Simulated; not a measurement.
# CaHg: phonon calculation (part 1 of 2)

CaHg (Pm-3m, 2 atoms in the cell), computed with DFT, PBEsol, all-electron LAPW, scalar-relativistic; harmonic phonons by finite displacements, no spin polarisation.

The structure derives from a Materials Project entry. It belongs to a series of runs on one base structure; here: volume scaled by 1.015. Figures and captions count atoms from 1; the log counts them from 0 in places.

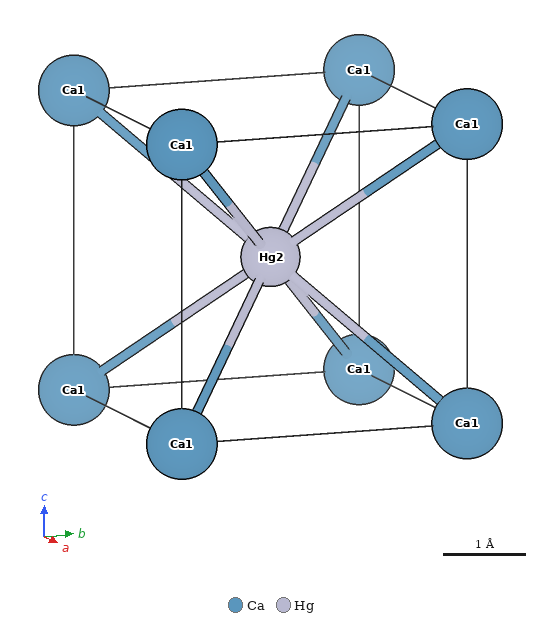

Figure 1. The structure (ball-and-stick view of the cell of the calculation, seen slightly off an axis; atoms are numbered from 1 in the order of the input). An atom can appear more than once, as a periodic image. Near neighbours in the periodic cell (some may lie outside the picture): Ca has 8 Hg at 3.24 Å; Hg has 8 Ca at 3.24 Å.

The input:
```yaml
crystal:
  lattice:
    - [3.73785910926, 0.0, 0.0]
    - [0.0, 3.73785910926, 0.0]
    - [0.0, 0.0, 3.73785910926]
  atoms:
    - { symbol: Ca, position: [0.0, 0.0, 0.0] }
    - { symbol: Hg, position: [0.5, 0.5, 0.5] }
kpoints:
  mp_grid: { grid: [10, 10, 10] }
scf:
  occupations: { method: fermi_dirac, width: 0.05 }
hamiltonian:
  xc: pbesol
  pseudopotentials: { kind: all_electron, lapw: { basis_error: 0.001 } }
phonons:
  qmesh: [2, 2, 2]
  qpath:
    path:
      - [0.0, 0.0, 0.0]
      - [0.0, 0.5, 0.0]
      - [0.5, 0.5, 0.0]
      - [0.0, 0.0, 0.0]
      - [0.5, 0.5, 0.5]
      - [0.0, 0.5, 0.0]
      - [0.5, 0.5, 0.5]
      - [0.5, 0.5, 0.0]
    npoints: 6
  temperatures: { t_min: 0, t_max: 1000, t_step: 100 }
```

Run on 1 thread of Intel Xeon (Sapphire Rapids), 64 GiB of memory available, shared host.

Launched with:
```bash
dft run input.yaml --threads 1 --pin off --max-ram 3072MiB --backend cpu --events-out ev --progress --plain --runs-dir out
```

The program's output:
```
LAPW: plane waves up to 6.745 Å⁻¹, error target 1.0e-3 eV per atom; small_component_spin mean_spin; Ca in spheres of 1.459 Å, 10 of its electrons in bands, Dirac shells []; Hg in spheres of 1.681 Å, 34 of its electrons in bands, Dirac shells [] (how accurate: hamiltonian.pseudopotentials.lapw.basis_error, Limitations)
Engine: dft, x86_64-unknown-linux-gnu
Pseudopotentials: kind: all_electron
Pseudopotential: Ca, LAPW, valence charge 10, lapw/all_electron/scalar/gaussian/Ca, Koelling and Harmon's equation, gaussian nucleus
Pseudopotential: Hg, LAPW, valence charge 34, lapw/all_electron/scalar/gaussian/Hg, Koelling and Harmon's equation, gaussian nucleus
Functional definition: PBEsol
  exchange = pbesol_x
  correlation = pbesol_c
Crystal: 4 atoms, lattice volume = 104.448 Å³
Basis set: ecut = 173.32249378586505 eV, 525 PW (Γ), FFT grids on a1, a2, a2+a3, exchange–correlation at level 2
Bands: 54, of which v1, the nominal top of the filled ones, is band 44 counted from 1 (43 counted from 0)
Symmetry: 32 space group operations
k-points: 72 of 500
Non-local potential: Ca, projectors of the file, none
Non-local potential: Hg, projectors of the file, none
Initial density: superposition of atomic densities (chi_scale 0.1, normalization cell, long waves kept (reshape's long-wave potential 0.00 eV rms))
Initial wavefunctions: plane waves of lowest kinetic energy (no species holds an atomic orbital)
Functional: x = pbesol(κ = 0.804, μ = 0.12345679012345678), c = pbesol(β = 0.046)
iter 1 solved again at ethr=3.10e-4 eV; its pass at ethr=1.00e-1 eV (dr2=2.73e-1 eV) is discarded
SCF iter   1: F=—  HF=-1104354.822277 eV  |F-HF|=—  |Δ(HF+E_count)|=         —  Δρ=1.25e-2  dr2=2.73e-1  ethr=3.10e-4  ⟨swp⟩=2.6  Hψ=24669  notcnv=0
preconditioner: auto → Kerker (q_TF=auto, 2.651 Å⁻¹)  [metal: Δε(μ)=0.081 eV  Ē_g=13.077 eV  σ=0.050 eV  W_gap=0.34  n_scr=30 (ndim 8)  ℏωp=23.0 eV  f_vac=0.000  D(μ)=2.18/eV (n_scr^D=10)]
iter 2 solved again at ethr=1.32e-5 eV; its pass at ethr=3.10e-4 eV (dr2=1.16e-2 eV) is discarded
SCF iter   2: F=—  HF=-1104354.161900 eV  |F-HF|=—  |Δ(HF+E_count)|=   6.60e-1  Δρ=3.20e-3  dr2=1.16e-2  ethr=1.32e-5  ⟨swp⟩=2.0  Hψ=21090  notcnv=0
SCF iter   3: F=—  HF=-1104354.053434 eV  |F-HF|=—  |Δ(HF+E_count)|=   1.08e-1  Δρ=3.10e-3  dr2=1.02e-2  ethr=1.32e-5  ⟨swp⟩=3.0  Hψ=12341  notcnv=0
SCF iter   4: F=—  HF=-1104354.051957 eV  |F-HF|=—  |Δ(HF+E_count)|=   1.48e-3  Δρ=1.84e-3  dr2=3.67e-3  ethr=1.16e-5  ⟨swp⟩=2.0  Hψ=11630  notcnv=0
SCF iter   5: F=—  HF=-1104354.053057 eV  |F-HF|=—  |Δ(HF+E_count)|=   1.10e-3  Δρ=6.97e-4  dr2=5.81e-4  ethr=4.17e-6  ⟨swp⟩=2.1  Hψ=11636  notcnv=0
SCF iter   6: F=—  HF=-1104354.053269 eV  |F-HF|=—  |Δ(HF+E_count)|=   2.12e-4  Δρ=1.36e-4  dr2=4.05e-5  ethr=6.61e-7  ⟨swp⟩=2.1  Hψ=11639  notcnv=0
SCF iter   7: F=—  HF=-1104354.053245 eV  |F-HF|=—  |Δ(HF+E_count)|=   2.43e-5  Δρ=5.94e-5  dr2=9.75e-6  ethr=4.60e-8  ⟨swp⟩=2.0  Hψ=11627  notcnv=0
SCF iter   8: F=—  HF=-1104354.053235 eV  |F-HF|=—  |Δ(HF+E_count)|=   9.24e-6  Δρ=2.08e-5  dr2=1.13e-6  ethr=1.11e-8  ⟨swp⟩=2.0  Hψ=11627  notcnv=0
SCF iter   9: F=—  HF=-1104354.053235 eV  |F-HF|=—  |Δ(HF+E_count)|=   2.43e-7  Δρ=4.60e-6  dr2=4.84e-8  ethr=1.29e-9  ⟨swp⟩=2.0  Hψ=11627  notcnv=0
SCF iter  10: F=—  HF=-1104354.053235 eV  |F-HF|=—  |Δ(HF+E_count)|=   5.98e-8  Δρ=2.61e-6  dr2=1.84e-8  ethr=5.50e-11  ⟨swp⟩=2.2  Hψ=11653  notcnv=0
SCF iter  11: F=—  HF=-1104354.053235 eV  |F-HF|=—  |Δ(HF+E_count)|=   1.14e-8  Δρ=1.10e-6  dr2=2.28e-9  ethr=2.09e-11  ⟨swp⟩=2.0  Hψ=11627  notcnv=0
SCF iter  12: F=-1104354.053235 eV  HF=-1104354.053235 eV  |F-HF|=1.40e-9  |Δ(HF+E_count)|=   2.10e-9  Δρ=3.73e-7  dr2=3.52e-10  ethr=3.71e-12 (applied; sched 2.59e-12)  ⟨swp⟩=2.0  Hψ=11627  notcnv=0
SCF 1 converged in 12 iterations: F = -1104354.053235 eV  dr2 = 3.52e-10
phonons: the bands overlap, so this run is a metal and interpolates without the dipole-dipole term. If the crystal is really an insulator or semiconductor, its LO-TO splitting is missing
Symmetry: 2 space group operations
k-points: 156 of 500 (time reversal used)
Initial density: handed on by an earlier stage of this run
Initial wavefunctions: plane waves of lowest kinetic energy (no species holds an atomic orbital; no wavefunctions were taken with the density)
iter 1 solved again at ethr=7.96e-8 eV; its pass at ethr=1.00e-1 eV (dr2=7.00e-5 eV) is discarded
SCF iter   1: F=—  HF=-1104354.053123 eV  |F-HF|=—  |Δ(HF+E_count)|=         —  Δρ=1.37e-4  dr2=6.92e-5  ethr=7.96e-8  ⟨swp⟩=4.9  Hψ=70279  notcnv=0
preconditioner: auto → Kerker (q_TF=auto, 2.651 Å⁻¹)  [metal: Δε(μ)=0.012 eV  Ē_g=13.798 eV  σ=0.050 eV  W_gap=0.06  n_scr=30 (ndim 8)  ℏωp=23.0 eV  f_vac=0.000  D(μ)=2.32/eV (n_scr^D=10)]
SCF iter   2: F=—  HF=-1104354.053100 eV  |F-HF|=—  |Δ(HF+E_count)|=   2.24e-5  Δρ=7.72e-5  dr2=2.50e-5  ethr=7.86e-8  ⟨swp⟩=2.0  Hψ=25183  notcnv=0
SCF iter   3: F=—  HF=-1104354.053096 eV  |F-HF|=—  |Δ(HF+E_count)|=   4.24e-6  Δρ=4.14e-5  dr2=8.10e-6  ethr=2.84e-8  ⟨swp⟩=2.0  Hψ=25183  notcnv=0
iter 4 solved again at ethr=1.92e-10 eV; its pass at ethr=9.21e-9 eV (dr2=1.69e-7 eV) is discarded
SCF iter   4: F=—  HF=-1104354.053094 eV  |F-HF|=—  |Δ(HF+E_count)|=   1.75e-6  Δρ=8.66e-6  dr2=1.69e-7  ethr=1.92e-10  ⟨swp⟩=2.0  Hψ=42290  notcnv=0
SCF iter   5: F=—  HF=-1104354.053094 eV  |F-HF|=—  |Δ(HF+E_count)|=   6.73e-8  Δρ=3.51e-6  dr2=1.95e-8  ethr=1.92e-10  ⟨swp⟩=2.2  Hψ=25208  notcnv=0
SCF iter   6: F=—  HF=-1104354.053094 eV  |F-HF|=—  |Δ(HF+E_count)|=   4.19e-9  Δρ=2.39e-6  dr2=9.81e-9  ethr=2.21e-11  ⟨swp⟩=2.0  Hψ=25183  notcnv=0
SCF iter   7: F=—  HF=-1104354.053094 eV  |F-HF|=—  |Δ(HF+E_count)|=   2.79e-9  Δρ=1.18e-6  dr2=2.94e-9  ethr=1.11e-11  ⟨swp⟩=2.0  Hψ=25183  notcnv=0
SCF iter   8: F=-1104354.053094 eV  HF=-1104354.053094 eV  |F-HF|=2.10e-9  |Δ(HF+E_count)|=  4.66e-10  Δρ=3.14e-7  dr2=1.73e-10  ethr=3.71e-12 (applied; sched 3.34e-12)  ⟨swp⟩=2.0  Hψ=25183  notcnv=0
SCF 2 converged in 8 iterations: F = -1104354.053094 eV  dr2 = 1.73e-10
iter 1 solved again at ethr=1.95e-7 eV; its pass at ethr=1.00e-1 eV (dr2=1.72e-4 eV) is discarded
SCF iter   1: F=—  HF=-1104354.053195 eV  |F-HF|=—  |Δ(HF+E_count)|=         —  Δρ=1.93e-4  dr2=1.71e-4  ethr=1.95e-7  ⟨swp⟩=4.6  Hψ=68521  notcnv=0
preconditioner: auto → Kerker (q_TF=auto, 2.651 Å⁻¹)  [metal: Δε(μ)=0.011 eV  Ē_g=13.798 eV  σ=0.050 eV  W_gap=0.05  n_scr=30 (ndim 8)  ℏωp=23.0 eV  f_vac=0.000  D(μ)=2.32/eV (n_scr^D=10)]
SCF iter   2: F=—  HF=-1104354.053160 eV  |F-HF|=—  |Δ(HF+E_count)|=   3.54e-5  Δρ=1.22e-4  dr2=7.35e-5  ethr=1.95e-7  ⟨swp⟩=2.0  Hψ=25183  notcnv=0
SCF iter   3: F=—  HF=-1104354.053139 eV  |F-HF|=—  |Δ(HF+E_count)|=   2.06e-5  Δρ=6.82e-5  dr2=2.38e-5  ethr=8.35e-8  ⟨swp⟩=2.0  Hψ=25183  notcnv=0
iter 4 solved again at ethr=2.43e-10 eV; its pass at ethr=2.70e-8 eV (dr2=2.14e-7 eV) is discarded
SCF iter   4: F=—  HF=-1104354.053133 eV  |F-HF|=—  |Δ(HF+E_count)|=   5.88e-6  Δρ=1.16e-5  dr2=2.13e-7  ethr=2.43e-10  ⟨swp⟩=2.4  Hψ=42357  notcnv=0
SCF iter   5: F=—  HF=-1104354.053133 eV  |F-HF|=—  |Δ(HF+E_count)|=   1.90e-7  Δρ=4.12e-6  dr2=3.27e-8  ethr=2.42e-10  ⟨swp⟩=2.0  Hψ=25183  notcnv=0
SCF iter   6: F=—  HF=-1104354.053133 eV  |F-HF|=—  |Δ(HF+E_count)|=   3.21e-8  Δρ=3.14e-6  dr2=2.05e-8  ethr=3.72e-11  ⟨swp⟩=2.0  Hψ=25184  notcnv=0
SCF iter   7: F=—  HF=-1104354.053133 eV  |F-HF|=—  |Δ(HF+E_count)|=  9.31e-10  Δρ=1.29e-6  dr2=4.45e-9  ethr=2.33e-11  ⟨swp⟩=2.0  Hψ=25183  notcnv=0
SCF iter   8: F=-1104354.053133 eV  HF=-1104354.053133 eV  |F-HF|=4.66e-10  |Δ(HF+E_count)|=  6.98e-10  Δρ=3.23e-7  dr2=2.27e-10  ethr=5.06e-12  ⟨swp⟩=2.0  Hψ=25184  notcnv=0
SCF 3 converged in 8 iterations: F = -1104354.053133 eV  dr2 = 2.27e-10
Basis set: ecut = 173.32249378586505 eV, 513 PW (Γ), exchange–correlation at level 2
k-points: 63 of 500
iter 1 solved again at ethr=3.10e-4 eV; its pass at ethr=1.00e-1 eV (dr2=2.73e-1 eV) is discarded
SCF iter   1: F=—  HF=-1104354.822266 eV  |F-HF|=—  |Δ(HF+E_count)|=         —  Δρ=1.25e-2  dr2=2.73e-1  ethr=3.10e-4  ⟨swp⟩=2.6  Hψ=21646  notcnv=0
preconditioner: auto → Kerker (q_TF=auto, 2.651 Å⁻¹)  [metal: Δε(μ)=0.081 eV  Ē_g=13.077 eV  σ=0.050 eV  W_gap=0.34  n_scr=38 (ndim 8)  ℏωp=23.0 eV  f_vac=0.000  D(μ)=2.18/eV (n_scr^D=16)]
iter 2 solved again at ethr=1.32e-5 eV; its pass at ethr=3.10e-4 eV (dr2=1.16e-2 eV) is discarded
SCF iter   2: F=—  HF=-1104354.161887 eV  |F-HF|=—  |Δ(HF+E_count)|=   6.60e-1  Δρ=3.20e-3  dr2=1.16e-2  ethr=1.32e-5  ⟨swp⟩=2.0  Hψ=18437  notcnv=0
SCF iter   3: F=—  HF=-1104354.053432 eV  |F-HF|=—  |Δ(HF+E_count)|=   1.08e-1  Δρ=3.10e-3  dr2=1.03e-2  ethr=1.32e-5  ⟨swp⟩=3.0  Hψ=10806  notcnv=0
SCF iter   4: F=—  HF=-1104354.051954 eV  |F-HF|=—  |Δ(HF+E_count)|=   1.48e-3  Δρ=1.84e-3  dr2=3.67e-3  ethr=1.16e-5  ⟨swp⟩=2.0  Hψ=10174  notcnv=0
SCF iter   5: F=—  HF=-1104354.053055 eV  |F-HF|=—  |Δ(HF+E_count)|=   1.10e-3  Δρ=6.97e-4  dr2=5.81e-4  ethr=4.17e-6  ⟨swp⟩=2.1  Hψ=10178  notcnv=0
SCF iter   6: F=—  HF=-1104354.053266 eV  |F-HF|=—  |Δ(HF+E_count)|=   2.12e-4  Δρ=1.36e-4  dr2=4.05e-5  ethr=6.61e-7  ⟨swp⟩=2.1  Hψ=10181  notcnv=0
SCF iter   7: F=—  HF=-1104354.053242 eV  |F-HF|=—  |Δ(HF+E_count)|=   2.43e-5  Δρ=5.94e-5  dr2=9.76e-6  ethr=4.60e-8  ⟨swp⟩=2.0  Hψ=10173  notcnv=0
SCF iter   8: F=—  HF=-1104354.053235 eV  |F-HF|=—  |Δ(HF+E_count)|=   6.75e-6  Δρ=2.08e-5  dr2=1.14e-6  ethr=1.11e-8  ⟨swp⟩=2.0  Hψ=10173  notcnv=0
SCF iter   9: F=—  HF=-1104354.053235 eV  |F-HF|=—  |Δ(HF+E_count)|=   2.43e-7  Δρ=4.60e-6  dr2=4.83e-8  ethr=1.29e-9  ⟨swp⟩=2.0  Hψ=10173  notcnv=0
SCF iter  10: F=—  HF=-1104354.053235 eV  |F-HF|=—  |Δ(HF+E_count)|=   6.03e-8  Δρ=2.61e-6  dr2=1.84e-8  ethr=5.49e-11  ⟨swp⟩=2.4  Hψ=10201  notcnv=0
SCF iter  11: F=—  HF=-1104354.053235 eV  |F-HF|=—  |Δ(HF+E_count)|=   9.78e-9  Δρ=1.10e-6  dr2=2.28e-9  ethr=2.09e-11  ⟨swp⟩=2.0  Hψ=10173  notcnv=0
SCF iter  12: F=-1104354.053235 eV  HF=-1104354.053235 eV  |F-HF|=9.31e-10  |Δ(HF+E_count)|=  2.33e-10  Δρ=3.73e-7  dr2=3.52e-10  ethr=3.74e-12 (applied; sched 2.60e-12)  ⟨swp⟩=2.0  Hψ=10173  notcnv=0
SCF 4 converged in 12 iterations: F = -1104354.053235 eV  dr2 = 3.52e-10
k-points: 141 of 500 (time reversal used)
iter 1 solved again at ethr=6.35e-8 eV; its pass at ethr=1.00e-1 eV (dr2=5.59e-5 eV) is discarded
SCF iter   1: F=—  HF=-1104354.053121 eV  |F-HF|=—  |Δ(HF+E_count)|=         —  Δρ=1.07e-4  dr2=5.46e-5  ethr=6.35e-8  ⟨swp⟩=5.1  Hψ=63945  notcnv=0
preconditioner: auto → Kerker (q_TF=auto, 2.651 Å⁻¹)  [metal: Δε(μ)=0.015 eV  Ē_g=13.799 eV  σ=0.050 eV  W_gap=0.07  n_scr=38 (ndim 8)  ℏωp=23.0 eV  f_vac=0.000  D(μ)=2.32/eV (n_scr^D=16)]
SCF iter   2: F=—  HF=-1104354.053111 eV  |F-HF|=—  |Δ(HF+E_count)|=   1.06e-5  Δρ=7.18e-5  dr2=3.82e-5  ethr=6.21e-8  ⟨swp⟩=2.0  Hψ=22761  notcnv=0
SCF iter   3: F=—  HF=-1104354.053106 eV  |F-HF|=—  |Δ(HF+E_count)|=   4.40e-6  Δρ=3.80e-5  dr2=1.06e-5  ethr=4.34e-8  ⟨swp⟩=2.0  Hψ=22761  notcnv=0
SCF iter   4: F=—  HF=-1104354.053105 eV  |F-HF|=—  |Δ(HF+E_count)|=   1.38e-6  Δρ=2.43e-5  dr2=5.70e-6  ethr=1.20e-8  ⟨swp⟩=2.0  Hψ=22761  notcnv=0
iter 5 solved again at ethr=3.33e-11 eV; its pass at ethr=6.48e-9 eV (dr2=2.93e-8 eV) is discarded
SCF iter   5: F=—  HF=-1104354.053104 eV  |F-HF|=—  |Δ(HF+E_count)|=   1.06e-6  Δρ=5.87e-6  dr2=2.90e-8  ethr=3.33e-11  ⟨swp⟩=2.8  Hψ=38486  notcnv=0
SCF iter   6: F=—  HF=-1104354.053104 eV  |F-HF|=—  |Δ(HF+E_count)|=   5.49e-8  Δρ=2.32e-6  dr2=5.67e-9  ethr=3.30e-11  ⟨swp⟩=2.0  Hψ=22761  notcnv=0
SCF iter   7: F=—  HF=-1104354.053104 eV  |F-HF|=—  |Δ(HF+E_count)|=   3.49e-9  Δρ=7.88e-7  dr2=2.33e-9  ethr=6.45e-12  ⟨swp⟩=3.0  Hψ=22961  notcnv=0
SCF iter   8: F=-1104354.053104 eV  HF=-1104354.053104 eV  |F-HF|=6.98e-10  |Δ(HF+E_count)|=   2.79e-9  Δρ=3.01e-7  dr2=1.92e-10  ethr=3.74e-12 (applied; sched 2.64e-12)  ⟨swp⟩=2.0  Hψ=22761  notcnv=0
SCF 5 converged in 8 iterations: F = -1104354.053104 eV  dr2 = 1.92e-10
iter 1 solved again at ethr=3.85e-7 eV; its pass at ethr=1.00e-1 eV (dr2=3.39e-4 eV) is discarded
```

Time and hardware: the PBEsol phonon run behind this needed 14 min of wall time on one thread of Intel Xeon Platinum 8488C (Sapphire Rapids). The machine was shared, and the program was a development build.
